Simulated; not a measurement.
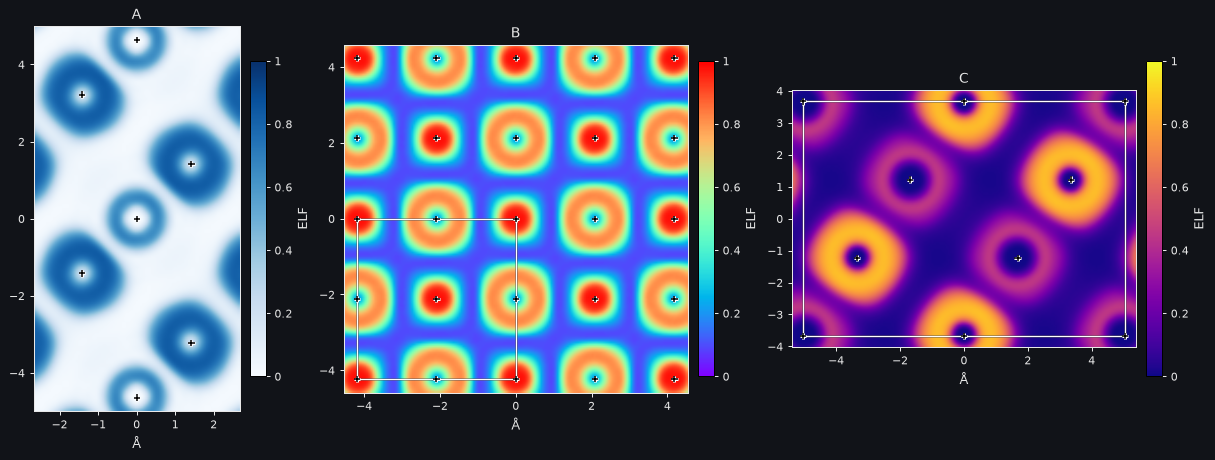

The electron localisation function of 3 systems, each on a plane through atoms (crosses mark nuclei in the plane).

All numbers below come from an electronic-structure code, DFT, LDA, PAW with the program's default frozen-core files, scalar-relativistic.

System 1: PbS, the (110) plane of the conventional cell. Space group R-3m; changed on purpose from its base cell (equal xy, yz and zx shear strains of -2 %, PAW files); computed pressure about −3 GPa in this cell.

System 2: CoO, the (11̄0) plane of the conventional cell. Space group I4/mmm; computed pressure about −15 GPa in this cell; spin-polarised.

```cif
data_structure
_symmetry_space_group_name_H-M 'P 1'
_symmetry_Int_Tables_number 1
_cell_length_a 2.9958
_cell_length_b 2.9958
_cell_length_c 4.1862
_cell_angle_alpha 90.000
_cell_angle_beta 90.000
_cell_angle_gamma 90.000
_cell_volume 37.57
loop_
_atom_site_label
_atom_site_type_symbol
_atom_site_fract_x
_atom_site_fract_y
_atom_site_fract_z
_atom_site_occupancy
Co1 Co 0.00000 0.00000 0.00000 1
Co2 Co 0.50000 0.50000 0.50000 1
O1 O 0.00000 0.00000 0.50000 1
O2 O 0.50000 0.50000 0.00000 1
```

System 3: TiO2, the (001) plane of the conventional cell. Space group P4₂/mnm; changed on purpose from its base cell (equal xx and yy strain of +1 %, PAW files); computed pressure about −12 GPa in this cell; computed without spin polarisation.

Q: Match each panel to its system.

A: Panel A is system 3, TiO2: the plane holds Ti and O. Ti–O (2.01 Å): the ELF peaks at about 0.85 in the valence shell of O, 0.6 Å from its nucleus, and is about 0.20 at the midpoint (no shared electron pair shows on this line). Panel B is system 2, CoO: the plane holds Co and O. Co–O (2.09 Å): the ELF peaks at about 0.80 in the valence shell of O, 0.6 Å from its nucleus, and is about 0.15 at the midpoint; no localised pair shows between them. Panel C is system 1, PbS: the plane holds Pb and S. Pb–S (2.97 Å): the ELF peaks at about 0.85 in the valence shell of S, 0.8 Å from its nucleus, and drops to about 0.25 between the two atoms.

Time and hardware: 3 timed runs behind this (inputs of 2 to 6 atoms) took 2.8 to 45 s of wall time each, on 1 to 2 threads of Intel Xeon 6975P-C (Granite Rapids) or Intel Xeon Platinum 8488C (Sapphire Rapids). Launch command of the longest: `dft run input.yaml --threads 1 --pin off --max-ram 3072MiB --backend cpu --events-out ev --progress --plain --runs-dir out`. The hosts were shared, so the times are rough. The program was a development build.
